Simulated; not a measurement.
# Charge state 0 of Y_Sc in MgSc2S4 (Fd-3m), part 2 of 2

How does the lattice of MgSc2S4 (Fd-3m) respond to Y_Sc at charge 0, and which states lie at the filling edge? The model is a cell of 56 host atoms with 1 Sc taken out and 1 Y put in.

Plane-wave PAW DFT, PBEsol; relaxation and single points of a defect supercell.

So far: Set-up; Relaxing the atoms, PBEsol.

## (3) Levels and charges at this geometry

Level of this step: plane-wave PAW DFT, PBEsol; single point of a neutral defect supercell on the structure relaxed with PBEsol.

The relaxed structure is kept and the sampling changed to a 2×2×2 shifted mesh. This run also reports how far each state near the gap is spread.

The sampling is now a 2×2×2 shifted mesh.

q0.point/input.yaml reads:

```yaml
crystal:
  checkpoint: "../q0.relax.run"
  host: checkpoint
basis:
  ecutwfc: 420
  xc_grid: 2
hamiltonian:
  xc: pbesol
kpoints:
  mp_grid: { grid: [2, 2, 2], shift: [0.5, 0.5, 0.5] }
scf:
  occupations: { method: fermi_dirac, width: 0.01 }
  max_iter: 80
output:
  forces: true
  eigenvalues: true
  charged_corrections:
    epsilon: 6.61
    static_epsilon: 15.67
    defect_position: [0.625, 0.375, 0.375]
  eigenstates: { localisation: true }
  populations: true
  band_densities: [{ bands: [v1, v1] }, { bands: [c1, c1] }]
  write_density: true
  write_potential: true
  volumetric_format: npy
checkpoint:
  read: "../q0.relax.run"
  write: "../q0.point.run"
  compress: false
  write_wavefunctions: false
  write_every: 100000
```

Launch:

```
$ dft run input.yaml --threads 4 --pin off --max-ram 7536MiB --backend cpu --events-out ev --progress --plain --runs-dir out
```

Numbers of over 12 decimals in the logs are rounded to 6 here.

The program printed:

```text
[...]
crystal.checkpoint: the structure is that of <dir>, a `relax` run, at its step 4: its result, under pbesol at a charge of 0 e; 56 atoms read, 0 with a starting moment; crystal.structure_sha256 for this input is
[...]
Crystal: 56 atoms, lattice volume = 1184.527 Å³
Basis set: ecut = 420 eV, 23031 PW (Γ), exchange–correlation on 144×144×144 points (8 copies of the dense FFT grid, shifted against one another)
Bands: 280, of which v1, the nominal top of the filled ones, is band 224 counted from 1 (223 counted from 0)
Symmetry: 1 space group operations
[...]
k-points: 4 of 8 (time reversal used)
[...]
Stability of the state it starts from, as read at its close in the unpolarized treatment: not read negative (Ritz values of 1 − χ₀K, real part plus size of imaginary part, from 1.1 to 1.8, by its mixing steps under no symmetry)
[...]
iter 1 solved again at ethr=1.35e-6 eV; its pass at ethr=3.10e-3 eV (dr2=6.04e-3 eV) is discarded
[...]
SCF iter   7: F=-79181.098496 eV  HF=-79181.098496 eV  |F-HF|=4.95e-9  |Δ(HF+E_count)|=   1.80e-8  Δρ=1.02e-6  dr2=2.26e-8  ethr=2.23e-11  ⟨swp⟩=7.0  Hψ=5936  notcnv=0
SCF 1 converged in 7 iterations: F = -79181.098496 eV  dr2 = 2.26e-8
[...]
SCF converged after 7 iterations
Free energy (F): -79181.098496 eV
[...]
Internal energy: -79181.098496 eV  (E = F + TS)
E sigma→0 (E₀):  -79181.098496 eV
Fermi energy:    6.869195 eV
[...]
--- Forces (eV/Å), atoms counted from 1 ---
  atom   1  Mg    -0.00315127    -0.00401687    -0.00347594
  atom   2  Mg    -0.00078656    -0.00172733    -0.00010594
  [... 10 atoms left out ...]
  atom  13  Sc    -0.00305560    -0.00308812     0.00451276
  [... 4 atoms left out ...]
  atom  18  Sc    -0.00172347     0.00180598    -0.00163925
  atom  19  Sc     0.00504868    -0.00126467     0.00134032
  [... 3 atoms left out ...]
  atom  23  Y      0.00140503    -0.00070592    -0.00091047
  [... 7 atoms left out ...]
  atom  31  S      0.00328894     0.00159819     0.00280240
  [... 8 atoms left out ...]
  atom  40  S     -0.00819430     0.00122130     0.00280926
  atom  41  S     -0.00315158    -0.00248103    -0.00258396
  [... 5 atoms left out ...]
  atom  47  S      0.00785878    -0.00242437    -0.00011754
  [... 3 atoms left out ...]
  atom  51  S      0.00741674     0.00118593    -0.00174977
  [... 3 atoms left out ...]
  atom  55  S     -0.00797179     0.00302664    -0.00176588
  [... 1 atom left out ...]
  max |Σ_I F_I| component: 2.08e-6 eV/Å
--- Band table (eV) ---
[...]
[... further k-points left out ...]
--- Löwdin populations: 56 sites ---
  site symbol       q [e]
     0     Mg      8.5580
     1     Mg      8.5559
  [... 10 atoms left out ...]
    12     Sc     10.1824
  [... 4 atoms left out ...]
    17     Sc     10.1824
    18     Sc     10.1823
  [... 3 atoms left out ...]
    22      Y     10.3817
  [... 7 atoms left out ...]
    30      S      6.6783
  [... 8 atoms left out ...]
    39      S      6.6788
    40      S      6.6782
  [... 5 atoms left out ...]
    46      S      6.6789
  [... 3 atoms left out ...]
    50      S      6.6788
  [... 3 atoms left out ...]
    54      S      6.6788
  [... 1 atom left out ...]
  spilling = 0.004880 (of n_electrons = 448.000000)
--- Band densities, each state counted as filled ---
  window                                       electrons  max residual (eV)  cut levels
  bands: [v1, v1]                               2.000000             1.2e-9           1
  bands: [c1, c1]                               2.000000             2.2e-4           0
```

Elapsed: 1.8 min, on 4 threads of Arm Neoverse V1, shared host; peak memory 5.4 GiB; 6.9 min of CPU time.

The column dr2 measures how far the density is from self-consistency, as an energy; F and HF (Harris–Foulkes) agree once it is small.

Under PBEsol at a 2×2×2 shifted mesh the largest force component on this structure is 0.01 eV/Å.

From eigenstates.tsv, first k-point; energies on the run's zero. The participation number counts the atoms that a state is spread over, of 56; bands count from 0.

```
spin  band  energy (eV)  occupation  participation  largest share on  share
both   218        5.322        2.00           24.0               S52   0.08
both   219        5.559        2.00           32.0               S43   0.04
both   220        5.585        2.00           31.3               S30   0.06
both   221        5.587        2.00           29.3               S31   0.07
both   222        5.865        2.00           37.0               S31   0.04
both   223        5.880        2.00           36.2               S31   0.04
both   224        7.858        0.00           37.9              Sc10   0.04
both   225        7.986        0.00           29.2              Sc24   0.06
both   226        7.994        0.00           29.0              Sc14   0.06
both   227        8.161        0.00           28.3              Sc18   0.06
both   228        8.167        0.00           31.1              Sc21   0.06
```

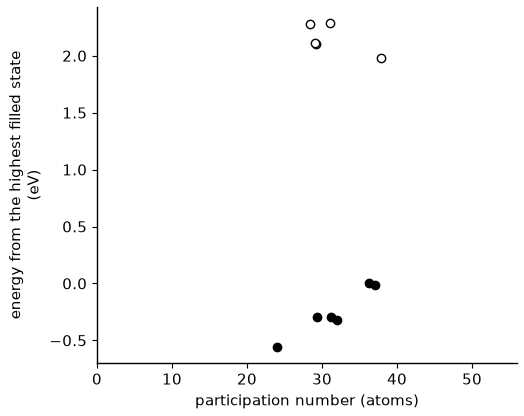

States next to the filling edge at the first k-point: energy against spread. Filled marks are occupied, open marks empty.

Under PBEsol at the first k-point of a 2×2×2 shifted mesh, the highest filled state is spread over 36 of 56 atoms, and the lowest empty one, 1.98 eV above it, is spread over 38 of 56 atoms.

Valence electrons by atom (Löwdin), nearest atoms first, with the excess over far atoms of the same element, which can also hold differences between inequivalent host sites (the log counts sites from 0):

```
atom  distance from the centre (Å)  electrons  excess
 Y23                          0.00     10.382       -
 S41                          2.68      6.678  -0.020
 S51                          2.68      6.679  -0.019
 S47                          2.68      6.679  -0.019
 S55                          2.68      6.679  -0.019
 S40                          2.68      6.679  -0.019
 S31                          2.68      6.678  -0.020
Sc13                          3.78     10.182   0.002
```

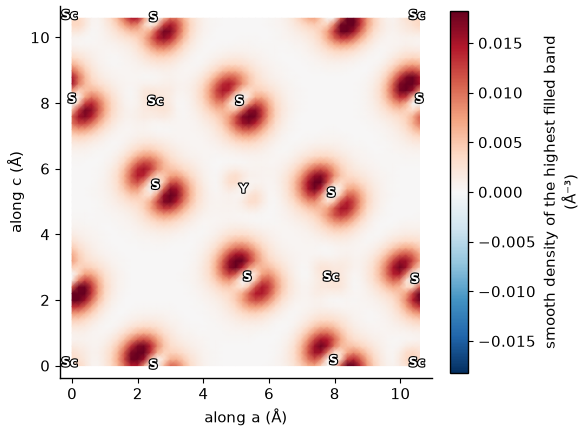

Smooth density of the highest filled band in the ac plane at fractional y = 0.375, through the centre, with atoms of Sc and Y and S within 0.45 Å of it.

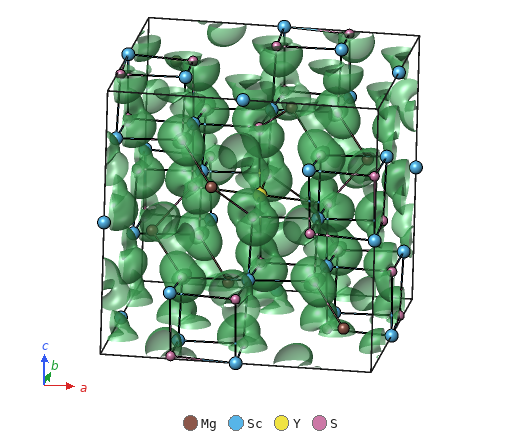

Surface of smooth density of the highest filled band = 0.0054 Å⁻³, which holds about 50 % of the integral of its size. Bonds to atoms that aren't drawn are left out.

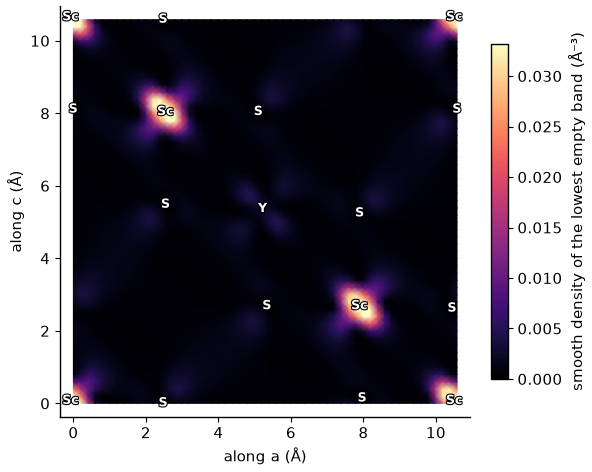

Smooth density of the lowest empty band in the ac plane at fractional y = 0.375, through the centre, with atoms of Sc and Y and S within 0.45 Å of it.

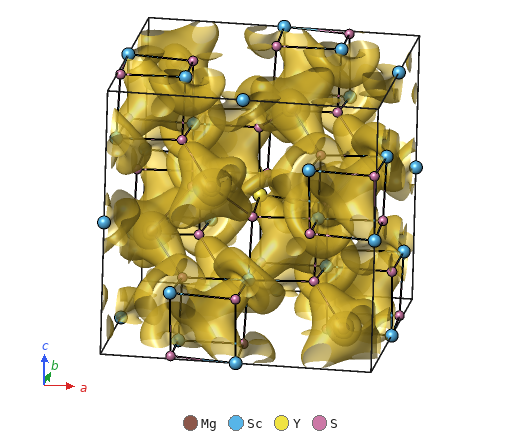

Surface of smooth density of the lowest empty band = 0.002 Å⁻³, which holds about 70 % of the integral of its size. Bonds to atoms that aren't drawn are left out.

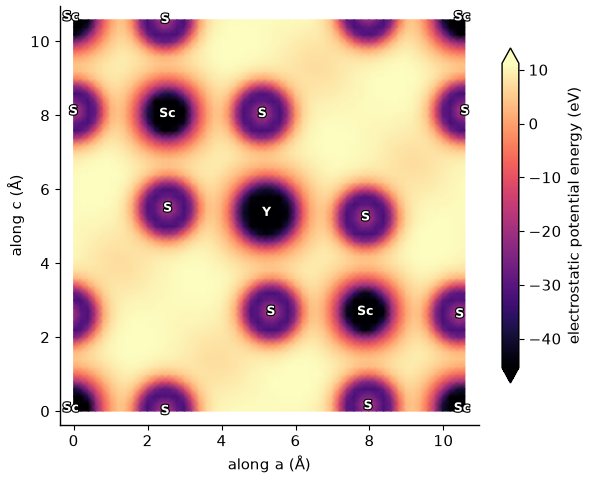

Electrostatic potential energy in the ac plane at fractional y = 0.375, through the centre, with atoms of Sc and Y and S within 0.45 Å of it. With pseudopotentials it is smooth inside the atoms' cores, unlike the true potential.

## (4) Summary of results

| Item | Value |
| --- | --- |
| charge | 0 |
| total moment | none, the run has no spin polarisation |
| energy gained in the first finished relaxation of this state as set up | 0.92 eV, from the randomly displaced start |
| largest displacement from the ideal sites | 0.13 Å |
| neighbours of Y23 | S 2.68, S 2.68, S 2.68, S 2.68, S 2.68, S 2.68 Å |
| move of Y23 off its site | 0.00 Å |
| highest filled state at the first k-point | spread over 36 of 56 atoms |
| lowest empty state at the first k-point | 1.98 eV above it, spread over 38 of 56 atoms |

At charge 0 the cell relaxes by 0.92 eV from its start (a figure that depends in part on that start) in its first finished relaxation; after the last one (PBEsol) atoms stand up to 0.13 Å from the ideal sites; at the first k-point the highest filled state is spread over 36 of 56 atoms and the lowest empty one lies 1.98 eV above it. place-levels (PBEsol) holds charge 0 at 0 μB, and puts (+1/0) at 0.00 eV (with band filling) and (0/−1) at 1.47 eV (with band filling) above the valence top, with a gap of 1.46 eV. The energy fell by 0.921 eV from the randomly displaced start; against the sites as typed, S51 ends farthest off, by 0.13 Å, once the mean shift is taken out. What this leaves open: PBEsol makes the gap too small and tends to spread out bound carriers.

[Logs are printed without paths, hosts, clocks, repeated set-up lines and the standing remarks that a program may print on its own settings, such as how far it seeks lower states.]

[Hosts, paths, dates, database ids (printed as entryN), source tags and the programs' standing remarks are cut or masked in the printed files.]

[A defect's name tells the site on which it was built; relaxed atoms can leave that site.]

[For some hosts the program warned that the k-mesh of the response run may be too coarse for force constants and the static dielectric constant; such warnings are not shown here.]
